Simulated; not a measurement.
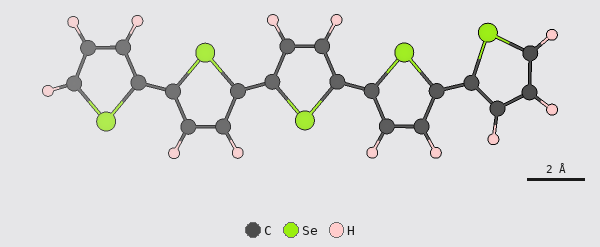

Fig. 1: The input geometry (ball-and-stick view, seen at a tilt).

## Single-point calculation of C$_{20}$H$_{12}$Se$_{5}$

- system: C$_{20}$H$_{12}$Se$_{5}$
- method: RKS PBE-D4/def2-SVP

The geometry comes from this level: PBE-D4/def2-SVP.

What the program printed:
```
Functional definition: PBE
  name "PBE"
  cite "Perdew, Burke & Ernzerhof, Phys. Rev. Lett. 77, 3865 (1996) doi:10.1103/PhysRevLett.77.3865"
  parent pbe
  parameter kappa = 0.804
  parameter beta = 0.06672455060314922
  exchange = pbe_x(kappa = kappa, mu = beta*pi^2/3)
  correlation = pbe_c(beta = beta)
these checks for a lower state are left out or cut short: starts
3046 factors; integrals over basis functions are off by at most 2.2e-1 eV
mean field evaluation 1: about -347551.7611 eV, gradient 2.0e1 eV
mean field evaluation 2: about -347552.4888 eV, gradient 6.6e-1 eV
mean field evaluation 4: about -347552.4782 eV, gradient 1.3e-1 eV
mean field evaluation 8: about -347552.4783 eV, gradient 1.5e-5 eV
mean field -347552.47826171 eV, -12772.3179965870 hartree, gradient 1.5e-5 eV, S^2 0.000000; 0 other end points of the search recorded, 0 dependent functions left out
reference -347552.47833254 eV, -12772.3179991900 hartree; 151, 151 occupied and 349, 349 virtual orbitals, 3046 factors
Total energy: -347554.37357115 eV, -12772.3876479243 hartree
Checks for a lower state left out: starts
```

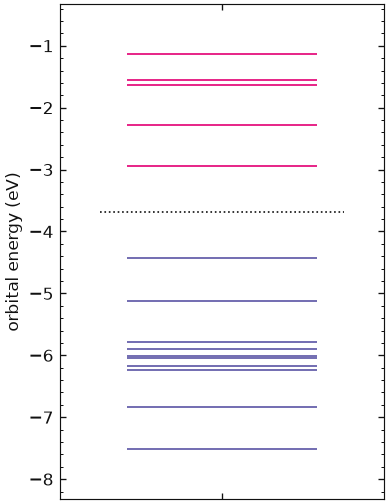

Fig. 2: Orbital energies near the frontier; the dotted line parts filled from empty levels, and levels within 0.02 eV of each other stand side by side. Highest filled −4.43 eV, lowest empty −2.94 eV, 1.49 eV apart.

This output came from the following input.

Input file:
```yaml
crystal:
  periodic: [false, false, false]
  atoms:
    - {symbol: C, position_ang: [-9.092794, -0.567272, -0.116021]}
    - {symbol: C, position_ang: [-9.093476, -0.847355, 1.235175]}
    - {symbol: Se, position_ang: [-7.357947, -0.876783, 1.927246]}
    - {symbol: C, position_ang: [-6.727783, -0.474983, 0.184440]}
    - {symbol: C, position_ang: [-5.325105, -0.320752, -0.115594]}
    - {symbol: C, position_ang: [-4.743893, -0.021126, -1.347859]}
    - {symbol: C, position_ang: [-3.332696, 0.072701, -1.361762]}
    - {symbol: C, position_ang: [-2.687587, -0.144739, -0.143647]}
    - {symbol: C, position_ang: [-1.285749, -0.117377, 0.155360]}
    - {symbol: C, position_ang: [-0.639226, -0.332801, 1.373302]}
    - {symbol: C, position_ang: [0.771463, -0.237284, 1.354703]}
    - {symbol: C, position_ang: [1.351040, 0.061039, 0.120764]}
    - {symbol: C, position_ang: [2.735703, 0.222207, -0.215406]}
    - {symbol: C, position_ang: [3.308758, 0.520161, -1.451862]}
    - {symbol: C, position_ang: [4.719956, 0.617498, -1.476344]}
    - {symbol: C, position_ang: [5.371637, 0.404444, -0.263044]}
    - {symbol: C, position_ang: [6.781041, 0.435496, 0.026296]}
    - {symbol: C, position_ang: [7.434834, 0.219692, 1.236286]}
    - {symbol: C, position_ang: [8.856143, 0.320793, 1.200194]}
    - {symbol: C, position_ang: [9.387767, 0.620479, -0.036786]}
    - {symbol: Se, position_ang: [8.054621, 0.810371, -1.333050]}
    - {symbol: Se, position_ang: [4.098267, 0.035384, 1.094719]}
    - {symbol: Se, position_ang: [-0.003980, 0.251311, -1.196495]}
    - {symbol: Se, position_ang: [-3.976254, -0.514617, 1.200617]}
    - {symbol: C, position_ang: [-7.805862, -0.363945, -0.691919]}
    - {symbol: H, position_ang: [-10.021555, -0.506581, -0.702344]}
    - {symbol: H, position_ang: [-9.955785, -1.038336, 1.885527]}
    - {symbol: H, position_ang: [-5.351145, 0.132541, -2.251124]}
    - {symbol: H, position_ang: [-2.768295, 0.304405, -2.278060]}
    - {symbol: H, position_ang: [-1.200795, -0.563101, 2.291594]}
    - {symbol: H, position_ang: [1.382661, -0.388216, 2.257586]}
    - {symbol: H, position_ang: [2.693553, 0.669525, -2.352250]}
    - {symbol: H, position_ang: [5.276754, 0.847663, -2.397535]}
    - {symbol: H, position_ang: [6.881473, -0.014197, 2.158685]}
    - {symbol: H, position_ang: [9.485055, 0.171571, 2.090040]}
    - {symbol: H, position_ang: [10.444327, 0.746697, -0.303671]}
    - {symbol: H, position_ang: [-7.665123, -0.134512, -1.757741]}
basis:
  gaussian: {orbitals: def2-SVP, fitting: {mean_field: def2-universal-jkfit}, initial_orbitals: start.molden}
hamiltonian: {xc: pbe, dispersion: d4}
scf: {omitted_lower_state_checks: [starts]}
output: {orbitals: {seedname: orbitals}}
```

Launch command:
```bash
dft run in.yaml --threads 2 --pin off --events-out ev --progress --plain --max-ram 22528MiB --backend cuda --devices 0, --max-vram 18GiB
```

Key numbers:

| quantity | value |
| --- | --- |
| outcome | converged |
| total energy | −347554.3736 eV |
| mean-field energy | −347552.4783 eV |
| dispersion energy | −1.8952 eV |
| SCF solution under orbital rotations | stable |
| HOMO | −4.43 eV |
| LUMO | −2.94 eV |
| hardware | 2 CPU threads and a GPU, shared host |
| wall time | 3.7 s (CPU time 4.7 s) |
| peak memory | 1.4 GiB |

Hardware used: one NVIDIA H100 GPU, with 2 threads of AMD EPYC 7R13. The machine and GPU were shared with other jobs. The program was a development build.
